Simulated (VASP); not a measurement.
# Electronic density of states of Ga₂O₃

Ga₂O₃ in the trigonal space group R3̄c; a = 5.035 Å and c = 13.526 Å. Calculated in VASP with the rev-vdW-DF2 functional (10 × 10 × 10 k-points). The cell was relaxed with rev-vdW-DF2. Zero is the top of the valence band.

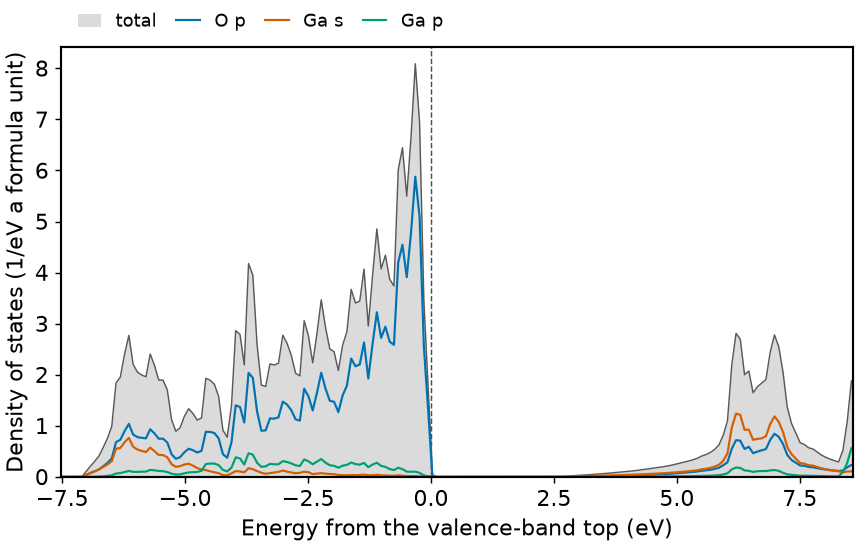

Between 0 and 2.57 eV the mesh has no states: that is the gap. From about −7.0 eV up to zero the filled states follow one another without a break and hold 18 electrons a formula unit; taken together they are mostly O p (about 55 %). The run's other 26 electrons a formula unit lie deeper. In the first eV above the gap the states are a mix of Ga s (40 %), O s (25 %) and O p (15 %). Gaps from rev-vdW-DF2 tend to fall short of measured ones. Just above the gap the states are so sparse that the curve seems empty up to about 3.3 eV. Shares are parts of the total, and like the curves by orbital they count only what lies inside spheres round the atoms. Ga₂O₃ is reported in other crystal structures too.

Cost of the run (VASP, SCF and DOS, rev-vdW-DF2, Ga2O3, 10 atoms, k-mesh 10×10×10, cutoff 520 eV): 6.2 min of wall time on 8 MPI ranks of AMD EPYC 7R43 (Zen 3), shared host.
